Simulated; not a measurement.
# Lattice dynamics of C (Fd-3m, 2 atoms in the cell), part 2 of 2

Aim: the vibrations of C (Fd-3m, 2 atoms in the cell), their spectra, and whether the structure is stable.

DFT PBE, scalar-relativistic, plane waves, PAW.

So far: The starting structure; Relaxation. The relaxed cell has a = 3.571 Å (conventional setting).

## 3. Tight relaxation

Phonons need a cell at rest on their own settings, so the relaxation is repeated with tight tolerances on forces and stress on the k mesh and occupations of the first response run.

Contents of input.yaml:

```yaml
crystal:
  lattice:
    - [0.0, 1.785713277, 1.785713277]
    - [1.785713277, 0.0, 1.785713277]
    - [1.785713277, 1.785713277, 0.0]
  atoms:
    - { symbol: C, position: [0.0, 0.0, 0.0] }
    - { symbol: C, position: [0.25, 0.25, 0.25] }
kpoints:
  mp_grid: { grid: [10, 10, 10] }
hamiltonian:
  xc: pbe
scf:
  occupations: { method: fixed }
output:
  forces: true
  stress: true
  eigenvalues: true
relax:
  adjacent_minimum: "off"
  f_tol: 0.001
  max_steps: 60
  cell: { stress_tol: 0.01 }
```

Launch:

```console
> dft run input.yaml --threads 4 --pin off --max-ram 7168MiB --backend cpu --events-out ev --progress --plain --runs-dir out
```

Numbers of over 12 decimals in the logs are rounded to 6 here.

The program printed:

```text
[...]
Crystal: 2 atoms, lattice volume = 11.388 Å³
Basis set: ecut = 420 eV, 229 PW (Γ), exchange–correlation on 36×36×36 points (8 copies of the dense FFT grid, shifted against one another)
Bands: 8, of which v1, the nominal top of the filled ones, is band 4 counted from 1 (3 counted from 0)
Symmetry: 48 space group operations
[...]
k-points: 47 of 1000
[...]
P = ⅓ Tr σ = 0.0000 GPa (0.000 kbar)
--- Band table (eV; the first three rows and the last of 47) ---
[...]
--- Relaxed structure (3 steps of the walk, 3 accepted, 1 SCFs on fresh bases) ---
[...]
cell:  # Å, volume = 11.3896 Å³
    - [0, 1.785773, 1.785773]
    - [1.785773, 0, 1.785773]
    - [1.785773, 1.785773, 0]
  atoms:
    - { symbol: C, position: [0, 0, 0] }
    - { symbol: C, position: [0.250000, 0.250000, 0.250000] }
[key lines of the parts left out:]
SCF converged after 3 iterations
Free energy (F): -501.615613 eV
Fermi energy:    13.243903 eV
```

Run time: 0.36 s. Hardware: 4 threads of AMD EPYC 9R45, shared host; peak memory 0.3 GiB; 0.92 s of CPU time.

Little changed from the start: no atom moved by 0.005 Å and no cell edge by 0.1 %.

Numbers from this step:

```
pressure        : 9.40e-6 GPa
volume per atom : 5.695 Å³
```

The forces vanish by symmetry and the pressure is 0.000 GPa, within the tolerances set. The cell now holds 5.69 Å³/atom.

## 4. Zone-centre response

The zone centre is the only wavevector solved here; it holds the modes that light can see, as far as symmetry allows. No field response is asked.

input.yaml, the sections that differ from step 3:

```yaml
crystal:
  lattice:
    - [0.0, 1.7857733055, 1.7857733055]
    - [1.7857733055, 0.0, 1.7857733055]
    - [1.7857733055, 1.7857733055, 0.0]
  atoms:
    - { symbol: C, position: [0.0, 0.0, 0.0] }
    - { symbol: C, position: [0.25, 0.25, 0.25] }
output:
  eigenvalues: true
phonons:
  method: dfpt
# kpoints, hamiltonian, scf: as in step 3
# relax: removed
```

The program printed:

```text
zone centre: on kpoints.mp_grid the ground state, and the responses unless they are solved on pairs of k-points, stand on 102 of the mesh's 1000 k-points, reduced under 8 symmetry operations, with k and −k counted as one. Each operation leaves every solved displacement unchanged or reverses it
[...]
Crystal: 2 atoms, lattice volume = 11.390 Å³
Basis set: ecut = 420 eV, 229 PW (Γ), exchange–correlation on 40×40×40 points (8 copies of the dense FFT grid, shifted against one another)
Bands: 8, of which v1, the nominal top of the filled ones, is band 4 counted from 1 (3 counted from 0)
Symmetry: 48 space group operations
k-points: 102 of 1000 (irreducible under 8 space group operations, time reversal used)
[...]
SCF iter   1: F=—  HF=-501.615523 eV  |F-HF|=—  |Δ(HF+E_count)|=         —  Δρ=1.81e-3  dr2=1.13e-4  ethr=1.77e-3  ⟨swp⟩=3.9  Hψ=4856  notcnv=0  defer=158
[...]
SCF iter   6: F=-501.615613 eV  HF=-501.615613 eV  |F-HF|=3.18e-11  |Δ(HF+E_count)|=  9.20e-10  Δρ=1.05e-6  dr2=8.34e-11  ethr=1.25e-12  ⟨swp⟩=5.5  Hψ=4956  notcnv=0
SCF 1 converged in 6 iterations: F = -501.615613 eV  dr2 = 8.34e-11
[...]
DFPT response loops at Γ: preconditioner auto → none (the input reference at scf.mixing.eps_inf says where Resta's filter doesn't serve); β = 0.50; Broyden in place of MSR1
SCF converged after 6 iterations
Free energy (F): -501.615613 eV
[...]
Internal energy: -501.615613 eV  (E = F + TS)
E sigma→0 (E₀):  -501.615613 eV
Fermi energy:    13.243893 eV
[...]
--- Band table (eV; the first three rows and the last of 102) ---
[...]
--- Phonons (Γ-DFPT): 1 representative perturbation + reference, on 102 of 1000 k-points (Σ response iterations 3) ---
  k mesh reduced under 8 symmetry operations, with k and −k counted as one. Each operation leaves every solved displacement unchanged or reverses it
  ASR residual: 2.604e-4 → 0.000e0 eV/Å²; symmetrization residual: 3.553e-14 eV/Å²
  ASR residual per site (eV/Å²): 2.60e-4 2.60e-4
  Γ frequencies (cm⁻¹): 0.00 0.00 0.00 1289.98 1289.98 1289.98
  non-analytic LO–TO correction: not included (Born effective charges unavailable; polar crystals: no LO–TO splitting at Γ)
```

The job ended after 0.42 s (4 threads; peak memory 0.34 GiB; 1.1 s of CPU time).

Numbers from this step:

```
sum-rule residual before enforcement                    : 2.60e-4 eV/Å²
point group                                             : m-3m
highest optical mode at the zone centre (no LO-TO term) : 1290 cm⁻¹
lowest optical zone-centre mode                         : 1290 cm⁻¹
```

Patterns of degenerate modes are one choice out of their space. Modes at Γ:

| mode | frequency (cm⁻¹) | symmetry |
| --- | --- | --- |
| 1 | 0.0 | acoustic |
| 2 | 0.0 | acoustic |
| 3 | 0.0 | acoustic |
| 4 | 1290.0 | T2g |
| 5 | 1290.0 | T2g |
| 6 | 1290.0 | T2g |

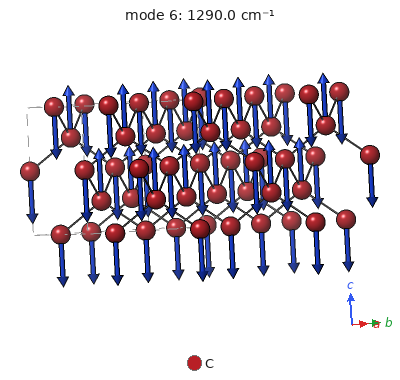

Displacement patterns of mode 6 at Γ; arrows are exaggerated. 2×2×1 conventional cells are drawn. Some periodic images of atoms are drawn too.

Before it was imposed, the acoustic sum rule was missed by 2.6e-4 eV/Å². Small misses are needed for a sound result but don't prove that mesh and cutoff are converged. The lowest optical mode is real, 1290 cm⁻¹.

## 5. Summary of results

```json
{
  "space group after relaxation (within 0.01 Å)": "Fd-3m",
  "volume per atom": "5.69 Å³",
  "gap on the k-mesh": "4.17 eV",
  "highest optical mode at the zone centre (no LO-TO term)": "1290 cm⁻¹",
  "lowest optical zone-centre mode": "1290 cm⁻¹",
  "imaginary modes at Γ (the only wavevector solved)": "none"
}
```

The structure is stable against zone-centre distortions, since no mode there is imaginary; other wavevectors were not solved, so zone-boundary instabilities are untested. The optical modes at Γ form one degenerate level at 1290 cm⁻¹. No dispersion was computed. These are harmonic frequencies at zero temperature: anharmonic shifts, linewidths and thermal expansion are left out.

Calculation against experiment:

| quantity | measured | PBE, PAW |
| --- | --- | --- |
| lattice constant a (Å) | 3.5664 | 3.572 (+0.1 %) |
| Raman mode, first-order Raman line of … (cm⁻¹) | 1332.6 | 1290 (-3.2 %) |

Measured values from arxiv:cond-mat/0404156 (2004) and pmc:6915693 (2019).

How well it matches: The lattice constant a is off by +0.1 %: good agreement. The Raman mode is off by -3.2 %: fair agreement. The grades are ours: good and fair within 0.7 and 1.5 % for the lattice constant a and 3 and 7 % for the Raman mode. 1 further measured lines are left out: they lack a usable label, or no computed mode of their label or degeneracy could be paired (by label, or within 15 % without labels). Zero-point motion and thermal expansion (measured at up to 300 K) are not in the computed lattice constants and Raman mode.

[Logs are printed without paths, hosts, clocks, repeated set-up lines and the standing remarks that a program may print on its own settings, such as how far it seeks lower states.]

[Hosts, paths, dates, database ids (printed as entryN), source tags and the programs' standing remarks are cut or masked in the printed files.]
